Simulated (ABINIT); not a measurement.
# Band structure of CsSnBr₃

CsSnBr₃ (space group Pm3̄m, No. 221), with a = 5.839 Å. These bands were taken from a PBE calculation by ABINIT (a plane-wave cutoff of 1034 eV). Dots are the computed points. Zero is the top of the valence band.

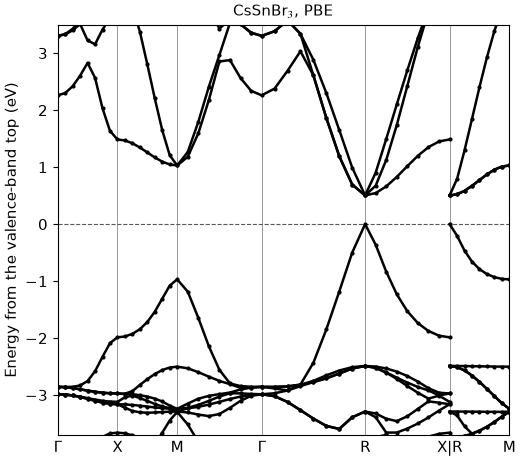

**Where on the path does the valence band peak?** At R.

**Where is the bottom of the conduction band?** At R.

**Is the gap on this path direct, and how large is it?** Direct, 0.50 eV.

The run leaves out spin–orbit coupling, which for Sn splits and shifts bands noticeably.

Measured cost of this study's runs, whether or not they are used above (ABINIT, PBE, CsSnBr3, 5 atoms, cutoff 38 Ha), all on 8 MPI ranks of Intel Xeon 6975P-C (Granite Rapids), shared host:

| run | k-mesh | wall time |
| --- | --- | --- |
| SCF | 4×4×4 | 69 s |
| bands | – | 2.4 min |

Each time is that of one step. Some steps read the files of earlier runs, which need not all be listed here.
